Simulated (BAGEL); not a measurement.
# ClF (SMILES FCl): HF/3-21G (density fitting with cc-pvqz-jkfit)

What is the vertical singlet–triplet gap of ClF at HF/3-21G (density fitting with cc-pvqz-jkfit)? 

The results are computed with BAGEL 1.2.2.

7 further runs of the same task are left out: 2 that didn't finish, 5 set aside as unsound or not needed.

**Measured values to compare with.**

NIST CCCBDB quotes, for the gas: dipole moment 0.88 D.

How close the calculation comes is told below.

### 1 The system as given

The species is ClF (2 atoms), meant as a singlet with charge 0. SMILES: `FCl`. The coordinates come from a PBE0-D4/def2-TZVP relaxation.

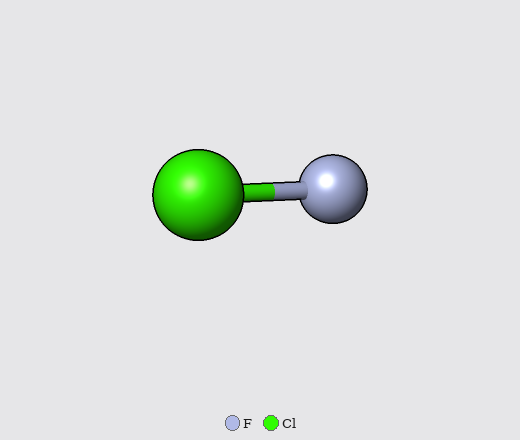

The structure, seen from a chosen angle (fluorine light blue, chlorine green).

### 2 The energy at HF/3-21G (density fitting with cc-pvqz-jkfit)

File input.json:

```json
{ "bagel" : [

{
  "title" : "molecule",
  "basis" : "3-21g",
  "df_basis" : "cc-pvqz-jkfit",
  "angstrom" : true,
  "geometry" : [
    { "atom" : "F", "xyz" : [       0.000000,       0.000000,       0.031290 ] },
    { "atom" : "Cl", "xyz" : [       0.000000,       0.000000,       1.650960 ] }
  ]
},

{
  "title" : "hf"
},

{
  "title" : "print",
  "file" : "orbitals.molden",
  "orbitals" : true
}

]}
```

Run with:

```bash
$ BAGEL_NUM_THREADS=1 BAGEL input.json > input.out
```

The program printed:

```text
* using 1 threads per process

  ===============================================================
  ===============================================================

  *** Geometry ***

  { "atom" : "F", "xyz" : [      0.000000,      0.000000,      0.059130 ] },
  { "atom" : "Cl", "xyz" : [      0.000000,      0.000000,      3.119862 ] },

  Number of auxiliary basis functions:      254

  Since a DF basis is specified, we compute 2- and 3-index integrals:
    o Being stored without compression. Storage requirement is 0.001 GB

  Number of basis functions:       22
  Number of electrons      :       26

    * METHOD: MOLECULE                             0.03

  *** RHF ***

  === Nuclear Repulsion ===
    49.9880304213

      * DIIS with orbital gradients will be used.

  === RHF iteration (3-21g) ===
      0       -556.06931203          0.02692273           0.00
      1       -556.09339785          0.01544747           0.00
      2       -556.10222535          0.00164428           0.00
      3       -556.10247473          0.00033726           0.00
      4       -556.10248764          0.00005651           0.00
      5       -556.10248794          0.00000523           0.00
      6       -556.10248794          0.00000052           0.00
      7       -556.10248794          0.00000014           0.00
      8       -556.10248794          0.00000001           0.00
      9       -556.10248794          0.00000000           0.00
    * SCF iteration converged.

    * Permanent dipole moment:
           (   -0.000000,     0.000000,    -0.460390) a.u.

    * METHOD: HF                                   0.05

    * METHOD: PRINT                                0.00

  ===============================================================
```

It took 0.2 s on 1 thread of Arm Neoverse V2, shared host.

### 3 The triplet

File job.json:

```json
{ "bagel": [

{
  "title": "molecule",
  "basis": "3-21g",
  "df_basis": "cc-pvqz-jkfit",
  "angstrom": true,
  "geometry": [
    { "atom": "F", "xyz": [    0.000000,    0.000000,    0.031290 ] },
    { "atom": "Cl", "xyz": [    0.000000,    0.000000,    1.650960 ] }
  ]
},
{ "title": "uhf", "nopen": 2 },
{ "title": "print", "file": "orbitals.molden", "orbitals": true }

]}
```

Run with:

```bash
$ BAGEL_NUM_THREADS=1 BAGEL job.json > job.out
```

The program printed:

```text
* using 1 threads per process

  ===============================================================
  ===============================================================

  *** Geometry ***

  { "atom" : "F", "xyz" : [      0.000000,      0.000000,      0.059130 ] },
  { "atom" : "Cl", "xyz" : [      0.000000,      0.000000,      3.119862 ] },

  Number of auxiliary basis functions:      254

  Since a DF basis is specified, we compute 2- and 3-index integrals:
    o Being stored without compression. Storage requirement is 0.001 GB

  Number of basis functions:       22
  Number of electrons      :       26

    * METHOD: MOLECULE                             0.03

  *** Open-shell HF ***

  === Nuclear Repulsion ===
    49.9880304213

      * DIIS with orbital gradients will be used.

  === UHF iteration (3-21g) ===
      0       -555.90271672          0.06397266           0.01
      1       -555.94591850          0.04178751           0.01
      2       -555.96081278          0.02626921           0.01
      3       -555.96923296          0.00215283           0.01
      4       -555.96983078          0.00100685           0.01
      5       -555.96994898          0.00087080           0.00
      6       -555.97013567          0.00062009           0.01
      7       -555.97030564          0.00020435           0.01
      8       -555.97032217          0.00003072           0.01
      9       -555.97032232          0.00000885           0.01
     10       -555.97032235          0.00000251           0.01
     11       -555.97032236          0.00000110           0.01
     12       -555.97032236          0.00000024           0.01
     13       -555.97032236          0.00000004           0.01
     14       -555.97032236          0.00000001           0.00
     15       -555.97032236          0.00000000           0.01
    * SCF iteration converged.

    * S^2 (UHF) is 2.0069

    * Permanent dipole moment:
           (   -0.000000,     0.000000,    -0.546438) a.u.

    * METHOD: UHF                                  0.11

    * METHOD: PRINT                                0.00

  ===============================================================
```

Run time: 0.26 s. Hardware: 1 thread of Arm Neoverse V2, shared host.

### 4 Outcome

Level: HF/3-21G (density fitting with cc-pvqz-jkfit).

```
                                        quantity          value
                           singlet: total energy  -556.10249 Eh
                          singlet: dipole moment         1.17 D
                            singlet: HOMO energy      -13.29 eV
                            singlet: LUMO energy        2.62 eV
                          singlet: HOMO–LUMO gap       15.91 eV
                           triplet: total energy  -555.97032 Eh
                          triplet: dipole moment         1.39 D
                                   triplet: ⟨S²⟩          2.007
vertical energy of the triplet above the singlet       3.596 eV
```

At this shape the triplet lies 3.60 eV (83 kcal/mol) above the singlet. At HF/3-21G: Experiment gives 0.88 D for the dipole moment (NIST CCCBDB), so the computed value is 0.29 D (33 %) too high.
